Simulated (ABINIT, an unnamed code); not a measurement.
**A GW chain in ABINIT: CsI (Pm-3m)**

Wanted: ground state, empty states, screening and self-energy for CsI (Pm-3m).

Calculated with ABINIT 10.8.3; PBE and many-body steps on it, plane waves.

## Step 1: The structure

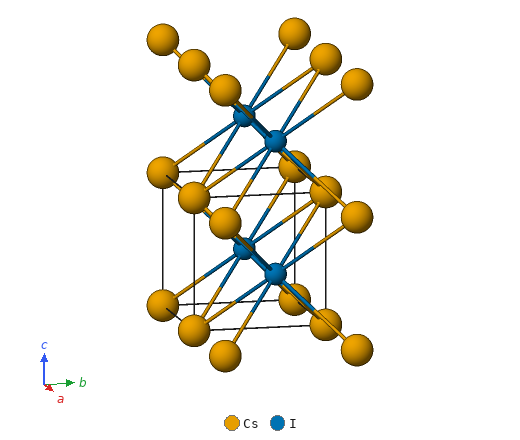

Start, viewed slightly off an axis; caesium orange, iodine blue. 2×1×2 cells are drawn. Some periodic images of atoms are drawn too.

The cell and positions come from the Crystallography Open Database and are kept as given unless a step says otherwise. Spin-orbit coupling is left out unless a step names it.

## Step 2: Ground state

This step: ABINIT 10.8.3; DFT, PBE, plane waves, norm-conserving pseudopotentials.

The ground-state density comes first.

run.abi

```
acell 3*1.0 Angstrom
rprim 
  4.566700000000 0.000000000000 0.000000000000
  0.000000000000 4.566700000000 0.000000000000
  0.000000000000 0.000000000000 4.566700000000
ntypat 2
znucl 55 53
natom 2
typat 1 2
xred 
  0.000000000000 0.000000000000 0.000000000000
  0.500000000000 0.500000000000 0.500000000000
pp_dirpath "pseudos"
pseudos "Cs.upf, I.upf"
ecut 31
ngkpt 4 4 4
nshiftk 1
shiftk 0 0 0
kptopt 1
chksymbreak 0
nband 13
occopt 1
tolvrs 1e-10
nstep 60
prtwf 0
optforces 0
optstress 0
indata_prefix "in"
outdata_prefix "out"
tmpdata_prefix "tmp"
```

Command:

```bash
$ OMP_NUM_THREADS=1 mpirun -n 4 abinit run.abi > log
```

Numbers of over 12 decimals in the logs are rounded to 6 here.

What it wrote:

```text
.Version 10.8.3 of ABINIT. v10.8.2 released Aug 2026.

 Symmetries : space group Pm -3 m (#221); Bravais cP (primitive cubic)
================================================================================
 Values of the parameters that define the memory need of the present run
     intxc =       0    ionmov =       0      iscf =       7    lmnmax =       8
     lnmax =       8     mgfft =      45  mpssoang =       4    mqgrid =    3001
     natom =       2  nloc_mem =       1    nspden =       1   nspinor =       1
    nsppol =       1      nsym =      48    n1xccc =    2501    ntypat =       2
    occopt =       1   xclevel =       2
-    mband =          13        mffmem =           1         mkmem =           3
       mpw =        5320          nfft =       91125          nkpt =          10
================================================================================
  Rough estimation (10% accuracy) of disk space for files :
================================================================================

--------------------------------------------------------------------------------
------------- Echo of variables that govern the present computation ------------
--------------------------------------------------------------------------------
 -outvars: echo values of preprocessed input variables --------
            acell      1.8897261259E+00  1.8897261259E+00  1.8897261259E+00 Bohr

      chksymbreak           0
             ecut      3.10000000E+01 Hartree
-          fftalg         312

              ixc     -101130
              kpt      0.00000000E+00  0.00000000E+00  0.00000000E+00
                       2.50000000E-01  0.00000000E+00  0.00000000E+00
                       5.00000000E-01  0.00000000E+00  0.00000000E+00
                       2.50000000E-01  2.50000000E-01  0.00000000E+00
                       5.00000000E-01  2.50000000E-01  0.00000000E+00
                       5.00000000E-01  5.00000000E-01  0.00000000E+00
                       2.50000000E-01  2.50000000E-01  2.50000000E-01
                       5.00000000E-01  2.50000000E-01  2.50000000E-01
                       5.00000000E-01  5.00000000E-01  2.50000000E-01
                       5.00000000E-01  5.00000000E-01  5.00000000E-01
         kptrlatt        4    0    0      0    4    0      0    0    4
          kptrlen      3.45192492E+01
P           mkmem           3
            natom           2
            nband          13
            ngfft          45      45      45
             nkpt          10
            nstep          60
             nsym          48
           ntypat           2
              occ      2.000000  2.000000  2.000000  2.000000  2.000000  2.000000
                       2.000000  2.000000  0.000000  0.000000  0.000000  0.000000
                       0.000000
        optforces           0
        optstress           0
            prtwf           0
            rprim      4.5667000000E+00  0.0000000000E+00  0.0000000000E+00
                       0.0000000000E+00  4.5667000000E+00  0.0000000000E+00
[...]
spgroup         221

           tolvrs      1.00000000E-10

             xred      0.0000000000E+00  0.0000000000E+00  0.0000000000E+00
[...]
znucl       55.00000   53.00000

================================================================================

 chkinp: Checking input parameters for consistency.

================================================================================
== DATASET  1 ==================================================================
-   mpi_nproc: 4, omp_nthreads: 1 (-1 if OMP is not activated)

--- !DatasetInfo
iteration_state: {dtset: 1, }
dimensions: {natom: 2, nkpt: 10, mband: 13, nsppol: 1, nspinor: 1, nspden: 1, mpw: 5320, }
cutoff_energies: {ecut:  31.0, pawecutdg:  -1.0, }
electrons: {nelect:   1.60000000E+01, charge:   0.00000000E+00, occopt:   1.00000000E+00, tsmear:   1.00000000E-02, }

 Real(R)+Recip(G) space primitive vectors, cartesian coordinates (Bohr,Bohr^-1):
 R(1)=  8.6298123  0.0000000  0.0000000  G(1)=  0.1158774  0.0000000  0.0000000
 R(2)=  0.0000000  8.6298123  0.0000000  G(2)=  0.0000000  0.1158774  0.0000000
 R(3)=  0.0000000  0.0000000  8.6298123  G(3)=  0.0000000  0.0000000  0.1158774
 Unit cell volume ucvol=  6.4269371E+02 bohr^3
 Angles (23,13,12)=  9.00000000E+01  9.00000000E+01  9.00000000E+01 degrees

 getcut: wavevector=  0.0000  0.0000  0.0000  ngfft=  45  45  45
         ecut(hartree)=     31.000   => boxcut(ratio)=   2.03425

--- Pseudopotential description ------------------------------------------------
- Cs Generated using ONCVPSP code by D. R. Hamann
- 55.00000   9.00000  171031                  znucl, zion, pspdat
12 -101130 3 -1 2414                          pspcod,pspxc,lmax,lloc,mmax
     nproj     2     2     2     2
  pspatm : epsatm=   22.81663564
         --- l  ekb(1:nproj) -->
[...]
pspatm: atomic psp has been read  and splines computed

- I Generated using ONCVPSP code by D. R. Hamann
- 53.00000   7.00000  171031                  znucl, zion, pspdat
12 -101130 2 -1 1196                          pspcod,pspxc,lmax,lloc,mmax
     nproj     2     2     2     0
  pspatm : epsatm=   19.17056757
         --- l  ekb(1:nproj) -->
[...]
2    4.134838    0.711910
 pspatm: atomic psp has been read  and splines computed

   6.71795251E+02                                ecore*ucvol(ha*bohr**3)
--------------------------------------------------------------------------------

_setup2: Arith. and geom. avg. npw (full set) are    5296.047    5296.008

================================================================================

--- !BeginCycle
iteration_state: {dtset: 1, }
solver: {iscf: 7, nstep: 60, nline: 4, wfoptalg: 0, }
tolerances: {tolvrs: 1.00E-10, }

     iter   Etot(hartree)      deltaE(h)  residm     vres2
 ETOT  1  -36.409372414613    -3.641E+01 1.603E-02 7.945E+01
 ETOT  2  -36.426373695827    -1.700E-02 7.998E-04 2.697E+00
 ETOT  3  -36.426507158467    -1.335E-04 7.483E-04 2.923E-01
 ETOT  4  -36.426522400633    -1.524E-05 2.651E-04 9.044E-03
 ETOT  5  -36.426523025049    -6.244E-07 1.443E-04 1.939E-04
 ETOT  6  -36.426523056511    -3.146E-08 5.349E-05 7.819E-06
 ETOT  7  -36.426523059484    -2.973E-09 2.756E-05 1.104E-07
 ETOT  8  -36.426523059788    -3.033E-10 1.861E-05 4.914E-09
 ETOT  9  -36.426523059820    -3.283E-11 1.194E-05 2.615E-09
 ETOT 10  -36.426523059826    -5.208E-12 2.165E-05 1.860E-10
 ETOT 11  -36.426523059826    -7.887E-13 1.420E-05 8.099E-11

 At SCF step   11       vres2   =  8.10E-11 < tolvrs=  1.00E-10 =>converged.

--- !ResultsGS
iteration_state: {dtset: 1, }
comment   : Summary of ground state results
lattice_vectors:
- [  8.6298123,   0.0000000,   0.0000000, ]
- [  0.0000000,   8.6298123,   0.0000000, ]
- [  0.0000000,   0.0000000,   8.6298123, ]
lattice_lengths: [   8.62981,    8.62981,    8.62981, ]
lattice_angles: [ 90.000,  90.000,  90.000, ] # degrees, (23, 13, 12)
lattice_volume:   6.4269371E+02
convergence: {deltae: -7.887E-13, res2:  8.099E-11, residm:  1.420E-05, diffor:  0.000E+00, }
etotal    :  -3.64265231E+01
entropy   :   0.00000000E+00
fermie    :   5.05862538E-02
cartesian_stress_tensor: null
pressure_GPa: null
xred      :
- [  0.0000E+00,   0.0000E+00,   0.0000E+00, Cs]
- [  5.0000E-01,   5.0000E-01,   5.0000E-01,  I]
cartesian_forces: null
force_length_stats: {min: null, max: null, mean: null, }

 Integrated electronic density in atomic spheres:
 ------------------------------------------------
 Atom  Sphere_radius  Integrated_density
    1        2.00000          4.46203383
    2        2.00000          2.89347394
================================================================================

 ----iterations are completed or convergence reached----

 Mean square residual over all n,k,spin=   13.438E-08; max=  14.201E-06
 reduced coordinates (array xred) for    2 atoms
       0.000000000000      0.000000000000      0.000000000000
       0.500000000000      0.500000000000      0.500000000000
 rms dE/dt=  0.0000E+00; max dE/dt=  0.0000E+00; dE/dt below (all hartree)
    1       0.000000000000      0.000000000000      0.000000000000
    2       0.000000000000      0.000000000000      0.000000000000

 cartesian coordinates (angstrom) at end:
    1      0.000000     0.000000     0.000000
    2      2.283350     2.283350     2.283350
 length scales=  1.889726125908  1.889726125908  1.889726125908 bohr
              =  1.000000000000  1.000000000000  1.000000000000 angstroms
 prteigrs : about to open file out_EIG
 Fermi (or HOMO) energy (hartree) =   0.05059   Average Vxc (hartree)=  -0.28714
 Eigenvalues (hartree) for nkpt=  10  k points:
 kpt#   1, nband= 13, wtk=  0.01563, kpt=  0.0000  0.0000  0.0000 (reduced coord)
  -0.69853   -0.34094   -0.20967   -0.20967   -0.20967    0.04743    0.04743    0.04743
   0.19327    0.20470    0.20470    0.33663    0.33663
 prteigrs : prtvol=0 or 1, do not print more k-points.

--- !EnergyTerms
iteration_state     : {dtset: 1, }
comment             : Components of total free energy in Hartree
kinetic             :  8.35023050457756E+00
hartree             :  4.04658032339116E+00
xc                  : -1.09038197485023E+01
Ewald energy        : -2.72249608835930E+01
psp_core            :  1.04528057630012E+00
local_psp           : -1.69333589350850E+01
non_local_psp       :  5.19352510308495E+00
total_energy        : -3.64265230598265E+01
total_energy_eV     : -9.91216188579072E+02
band_energy         : -3.19734720522941E+00

== END DATASET(S) ==============================================================
================================================================================

 -outvars: echo values of variables after computation  --------
           etotal     -3.6426523060E+01
            nband          13
             nkpt          10
          spgroup         221
 [... the other variables as echoed above ...]

 Calculation completed.
```

Elapsed: 12 s, on 4 MPI ranks of Intel Xeon 6975P-C (Granite Rapids), shared host; peak memory 0.37 GiB; 41 s of CPU time.

Numbers from this step:

* total energy: -991.2162 eV
* gap: 3.883 eV
* k of the valence top: 0.5, 0.5, 0
* k of the conduction bottom: 0, 0, 0
* least direct gap: 3.969 eV

The gap is indirect, with the least direct gap 0.09 eV higher.

## Step 3: Empty states on the mesh, 4×4×4 mesh, 511 bands

The sums over transitions need many empty states on a uniform mesh; this step solves for them.

run.abi, as its differences from that of step 2:

```diff
@@ -20,9 +20,10 @@
 chksymbreak 0
-nband 13
-occopt 1
-tolvrs 1e-10
+iscf -2
+irdden 1
+istwfk *1
+nband 511
+nbdbuf 46
+tolwfr 1e-09
 nstep 60
-prtwf 0
-optforces 0
-optstress 0
+prtvol 0
 indata_prefix "in"
```

What it wrote:

```text
.Version 10.8.3 of ABINIT. v10.8.2 released Aug 2026.

 Symmetries : space group Pm -3 m (#221); Bravais cP (primitive cubic)
[... echo of the input left out ...]
== DATASET  1 ==================================================================
-   mpi_nproc: 4, omp_nthreads: 1 (-1 if OMP is not activated)

--- !DatasetInfo
iteration_state: {dtset: 1, }
dimensions: {natom: 2, nkpt: 10, mband: 511, nsppol: 1, nspinor: 1, nspden: 1, mpw: 5400, }
cutoff_energies: {ecut:  31.0, pawecutdg:  -1.0, }
electrons: {nelect:   1.60000000E+01, charge:   0.00000000E+00, occopt:   1.00000000E+00, tsmear:   1.00000000E-02, }

 Real(R)+Recip(G) space primitive vectors, cartesian coordinates (Bohr,Bohr^-1):
 R(1)=  8.6298123  0.0000000  0.0000000  G(1)=  0.1158774  0.0000000  0.0000000
 R(2)=  0.0000000  8.6298123  0.0000000  G(2)=  0.0000000  0.1158774  0.0000000
 R(3)=  0.0000000  0.0000000  8.6298123  G(3)=  0.0000000  0.0000000  0.1158774
 Unit cell volume ucvol=  6.4269371E+02 bohr^3
 Angles (23,13,12)=  9.00000000E+01  9.00000000E+01  9.00000000E+01 degrees

 getcut: wavevector=  0.0000  0.0000  0.0000  ngfft=  45  45  45
         ecut(hartree)=     31.000   => boxcut(ratio)=   2.03425

--- Pseudopotential description ------------------------------------------------
- Cs Generated using ONCVPSP code by D. R. Hamann
- 55.00000   9.00000  171031                  znucl, zion, pspdat
12 -101130 3 -1 2414                          pspcod,pspxc,lmax,lloc,mmax
     nproj     2     2     2     2
  pspatm : epsatm=   22.81663564
         --- l  ekb(1:nproj) -->
             0    6.176104    0.756334
             1    6.263084    0.786397
             2    3.737592    0.906929
[...]
pspatm: atomic psp has been read  and splines computed

- I Generated using ONCVPSP code by D. R. Hamann
- 53.00000   7.00000  171031                  znucl, zion, pspdat
12 -101130 2 -1 1196                          pspcod,pspxc,lmax,lloc,mmax
     nproj     2     2     2     0
  pspatm : epsatm=   19.17056757
         --- l  ekb(1:nproj) -->
[...]
pspatm: atomic psp has been read  and splines computed

--------------------------------------------------------------------------------

================================================================================
 prteigrs : about to open file out_EIG
 Non-SCF case, kpt    1 (  0.00000  0.00000  0.00000), residuals and eigenvalues=
  1.57E-10  3.03E-10  1.30E-10  1.21E-10  1.77E-10  6.08E-11  9.03E-11  1.74E-10
  1.72E-10  1.04E-10  1.61E-10  6.70E-11  1.15E-10  2.13E-10  9.85E-11  1.98E-10
  1.63E-10  2.32E-10  4.17E-10  2.07E-10  2.63E-10  3.72E-10  9.96E-11  1.54E-10
[...]
1.11E-04  6.72E-05  2.49E-03  3.81E-03  8.30E-04  1.13E-03  1.26E-03
 -6.9853E-01 -3.4094E-01 -2.0967E-01 -2.0967E-01 -2.0967E-01  4.7430E-02
  4.7430E-02  4.7430E-02  1.9327E-01  2.0470E-01  2.0470E-01  3.3663E-01
  3.3663E-01  3.3663E-01  4.2726E-01  4.2726E-01  4.7388E-01  4.7388E-01
[...]
6.2626E+00  6.2867E+00  6.2868E+00  6.2883E+00  6.2898E+00  6.2901E+00
  6.2906E+00  6.2913E+00  6.2957E+00  6.3065E+00  6.3282E+00  6.3308E+00
  6.3411E+00
 prteigrs : prtvol=0 or 1, do not print more k-points.

--- !ResultsGS
iteration_state: {dtset: 1, }
comment   : Summary of ground state results
lattice_vectors:
- [  8.6298123,   0.0000000,   0.0000000, ]
- [  0.0000000,   8.6298123,   0.0000000, ]
- [  0.0000000,   0.0000000,   8.6298123, ]
lattice_lengths: [   8.62981,    8.62981,    8.62981, ]
lattice_angles: [ 90.000,  90.000,  90.000, ] # degrees, (23, 13, 12)
lattice_volume:   6.4269371E+02
convergence: {deltae:  0.000E+00, res2:  0.000E+00, residm:  9.975E-10, diffor:  0.000E+00, }
etotal    :  -3.64265231E+01
entropy   :   0.00000000E+00
fermie    :   5.05862538E-02
cartesian_stress_tensor: null
pressure_GPa: null
xred      :
- [  0.0000E+00,   0.0000E+00,   0.0000E+00, Cs]
- [  5.0000E-01,   5.0000E-01,   5.0000E-01,  I]
cartesian_forces: null
force_length_stats: {min: null, max: null, mean: null, }

 Integrated electronic density in atomic spheres:
 ------------------------------------------------
 Atom  Sphere_radius  Integrated_density
[...]
================================================================================

 ----iterations are completed or convergence reached----

 Mean square residual over all n,k,spin=   33.130E-11; max=  99.748E-11
 reduced coordinates (array xred) for    2 atoms
       0.000000000000      0.000000000000      0.000000000000
       0.500000000000      0.500000000000      0.500000000000

 cartesian coordinates (angstrom) at end:
    1      0.000000     0.000000     0.000000
    2      2.283350     2.283350     2.283350
 length scales=  1.889726125908  1.889726125908  1.889726125908 bohr
              =  1.000000000000  1.000000000000  1.000000000000 angstroms
 prteigrs : about to open file out_EIG
 Eigenvalues (hartree) for nkpt=  10  k points:
 kpt#   1, nband=511, wtk=  0.01563, kpt=  0.0000  0.0000  0.0000 (reduced coord)
[...]
6.14697    6.15650    6.15651    6.15652    6.15961    6.21834    6.21841    6.21864
   6.24339    6.26162    6.26261    6.28671    6.28677    6.28831    6.28976    6.29014
   6.29057    6.29134    6.29573    6.30653    6.32815    6.33084    6.34111
 prteigrs : prtvol=0 or 1, do not print more k-points.

== END DATASET(S) ==============================================================
================================================================================

 -outvars: echo values of variables after computation  --------
            nband         511
             nkpt          10
          spgroup         221
 [... the other variables as echoed above ...]

 Calculation completed.
```

Run time: 16 min. Hardware: 4 MPI ranks; peak memory 0.77 GiB; 55 min of CPU time.

This step gave:

```yaml
gap: 3.883 eV
k_of_the_valence_top: 0.5, 0.5, 0
k_of_the_conduction_bottom: 0, 0, 0
least_direct_gap: 3.969 eV
k_points_computed: 10
lowest_point_of_the_top_converged_band_above_the_valence_top: 153.3272 eV
```

On this mesh the gap is 3.883 eV.

## Step 4: Screening, 4×4×4 mesh, 194 bands, screening to 212.2 eV

The RPA dielectric matrix is built and inverted for each q.

This step: RPA screening on PBE, plane waves, norm-conserving pseudopotentials.

run.abi, as its differences from that of step 3:

```diff
@@ -20,10 +20,11 @@
 chksymbreak 0
-iscf -2
-irdden 1
 istwfk *1
-nband 511
-nbdbuf 46
-tolwfr 1e-09
-nstep 60
-prtvol 0
+occopt 1
+irdwfk 1
+optdriver 3
+nband 194
+ecuteps 7.8
+inclvkb 2
+awtr 1
+symchi 1
 indata_prefix "in"
```

What it wrote:

```text
.Version 10.8.3 of ABINIT. v10.8.2 released Aug 2026.

 Symmetries : space group Pm -3 m (#221); Bravais cP (primitive cubic)
[... echo of the input left out ...]
== DATASET  1 ==================================================================
-   mpi_nproc: 4, omp_nthreads: 1 (-1 if OMP is not activated)

--- !DatasetInfo
iteration_state: {dtset: 1, }
dimensions: {natom: 2, nkpt: 10, mband: 194, nsppol: 1, nspinor: 1, nspden: 1, mpw: 5400, }
cutoff_energies: {ecut:  31.0, pawecutdg:  -1.0, }
electrons: {nelect:   1.60000000E+01, charge:   0.00000000E+00, occopt:   1.00000000E+00, tsmear:   1.00000000E-02, }

 SCREENING: Calculation of the susceptibility and dielectric matrices

 Based on a program developped by R.W. Godby, V. Olevano, G. Onida, and L. Reining.
 Incorporated in ABINIT by V. Olevano, G.-M. Rignanese, and M. Torrent.
.Using double precision arithmetic ; gwpc =  8

[... cell and pseudopotentials left out ...]
--------------------------------------------------------------------------------

 ==== K-mesh for the wavefunctions ====
 Number of points in the irreducible wedge :    10
[... list of points left out ...]
 Together with 48 symmetry operations and time-reversal symmetry
 yields    64 points in the full Brillouin Zone.

 ==== Q-mesh for the screening function ====
 Number of points in the irreducible wedge :    10
[... list of points left out ...]
 Together with 48 symmetry operations and time-reversal symmetry
 yields    64 points in the full Brillouin Zone.

 setmesh: FFT mesh size selected  =    36x   36x   36
          total number of points  =        46656

 vcoul_init : cutoff-mode = AUXILIARY_FUNCTION
 q-points for optical limit:   1
     1)      0.000010    0.000020    0.000030

- screening: taking advantage of time-reversal symmetry
- Maximum band index for partially occupied states nbvw = 8
- Remaining bands to be divided among processors   nbcw = 186
- Number of bands treated by each node ~46

 Number of electrons calculated from density =   16.0000; Expected =   16.0000
 average of density, n =  0.024895
 r_s =    2.1245
 omega_plasma =   15.2200 [eV]

 calculating chi0 at frequencies [eV] :
  1    0.000000E+00    0.000000E+00
  2    0.000000E+00    1.521996E+01

--------------------------------------------------------------------------------
  q-point number  1        q = ( 0.000000, 0.000000, 0.000000) [r.l.u.]
--------------------------------------------------------------------------------
[... chi0 elements left out ...]
 For q-point:  0.000010 0.000020 0.000030
  dielectric constant =   3.1232
  dielectric constant without local fields =   3.8026

  Average fulfillment of the sum rule on Im[epsilon] for q-point    1 :     96.94  [%]
[... wings left out ...]
  q-point number  2        q = ( 0.250000, 0.000000, 0.000000) [r.l.u.]
--------------------------------------------------------------------------------
[... chi0 elements left out ...]
  Average fulfillment of the sum rule on Im[epsilon] for q-point    2 :    105.70  [%]

 [... 8 further q-points ...]
```

Elapsed: 3.5 min, on 4 MPI ranks; peak memory 2.3 GiB; 12 min of CPU time.

This step gave:

```
ε∞ with local fields, on this mesh, along the program's q direction : 3.123
the same without local fields                                       : 3.803
plasma frequency                                                    : 15.22 eV
plane waves in the screening matrix                                 : 691
```

Local fields lower ε∞ by 18 %.

(Continued in part 2 of 2.)

[Paths, hosts, dates, memory and timing lines, banners, echoed tables and standing remarks are left out of the program output.]

[Logs are printed without paths, hosts, clocks, repeated set-up lines and the standing remarks that a program may print on its own settings, such as how far it seeks lower states.]

[Runs of the session that timed out or met a known fault of the program may be left out.]

[Hosts, paths, dates, database ids (printed as entryN), source tags and the programs' standing remarks are cut or masked in the printed files.]

[G0W0 gaps are taken among the corrected bands and points alone; a level outside them can change the order at an edge.]

[Where the unnamed code stands beside ABINIT at settings called matched, ABINIT's density can come from a denser mesh and the files from another edition; pairs whose starting gaps differed by over 0.03 eV were left out, so agreement reads better than it is.]
